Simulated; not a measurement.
HfO$_{2}$

```cif
data_structure
_symmetry_space_group_name_H-M 'P 1'
_symmetry_Int_Tables_number 1
_cell_length_a 5.2375
_cell_length_b 5.2375
_cell_length_c 5.2375
_cell_angle_alpha 90.000
_cell_angle_beta 90.000
_cell_angle_gamma 90.000
_cell_volume 143.68
loop_
_atom_site_label
_atom_site_type_symbol
_atom_site_fract_x
_atom_site_fract_y
_atom_site_fract_z
_atom_site_occupancy
Hf1 Hf 0.00000 0.00000 0.00000 1
Hf2 Hf 0.50000 0.50000 0.00000 1
Hf3 Hf 0.50000 0.00000 0.50000 1
Hf4 Hf 0.00000 0.50000 0.50000 1
O1 O 0.25000 0.25000 0.25000 1
O2 O 0.75000 0.75000 0.25000 1
O3 O 0.75000 0.25000 0.75000 1
O4 O 0.25000 0.75000 0.75000 1
O5 O 0.75000 0.25000 0.25000 1
O6 O 0.25000 0.75000 0.25000 1
O7 O 0.25000 0.25000 0.75000 1
O8 O 0.75000 0.75000 0.75000 1
```

Space group Fm-3m; computed pressure about −24 GPa in this cell.

Theory: DFT PBEsol, scalar-relativistic, plane waves, PAW.

Core electrons are frozen (PAW), and the valence fields are smoothed inside the atomic spheres.

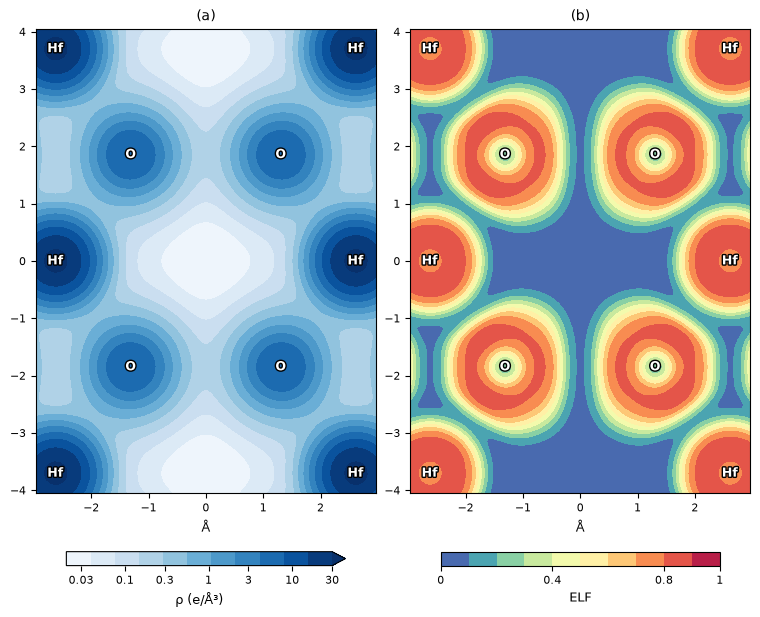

Figure 1. (a) valence pseudo-density; (b) electron localisation function on the (110) plane of the conventional cell.

Read the bonding off the picture.

Answer. Atoms in the plane: Hf and O.
Hf–O (2.27 Å): ρ is about 0.48 e/Å³ halfway; the ELF peaks at about 0.85 in the valence shell of O, 0.7 Å from its nucleus, and drops to about 0.15 between the two atoms: no localised pair shows between them.
Between the atoms the lowest density in this plane is 0.02 e/Å³.
The features right at Hf lie inside the PAW spheres, where the map follows smoothed inner orbitals and isn't to be read closely.

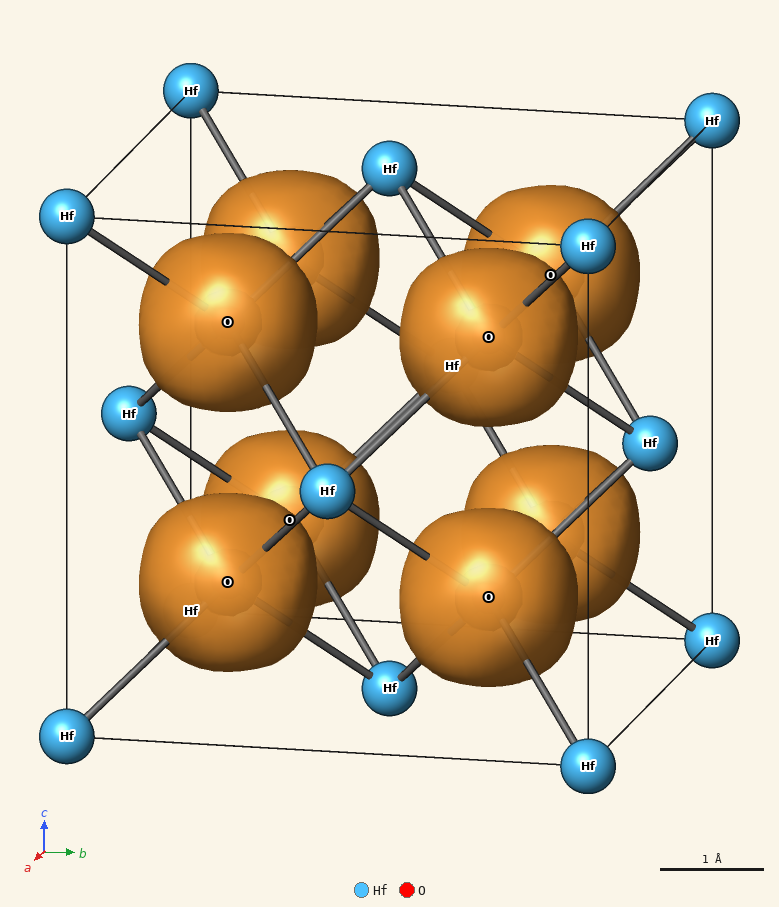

Figure 2. Isosurface of the electron localisation function at 0.65 (orange), seen slightly off an axis. Only the valence region is drawn (cores and ρ < 0.01 e/Å³ removed). Sticks mark near contacts.

What do the ELF domains correspond to?

Answer. At this value the surface marks out eight regions wrapped around O (the valence shell of each), counted in one cell of 12 atoms. Regions shared between cells count once.

Does the calculation give a band gap?

Answer. It is gapped, with a Kohn–Sham gap of 3.4 eV on the k-point mesh (the band edges may lie off the mesh, which would make the gap smaller).

The PBEsol single point behind this (3 atoms in its input) took 0.94 s on one thread of AMD EPYC 9R45 (Zen 5), with a peak memory of 0.4 GiB. Launch command: `dft run input.yaml --threads 1 --pin off --max-ram 2048MiB --backend cpu --events-out ev --progress --plain --runs-dir out`. The host was shared, and the program was a development build.
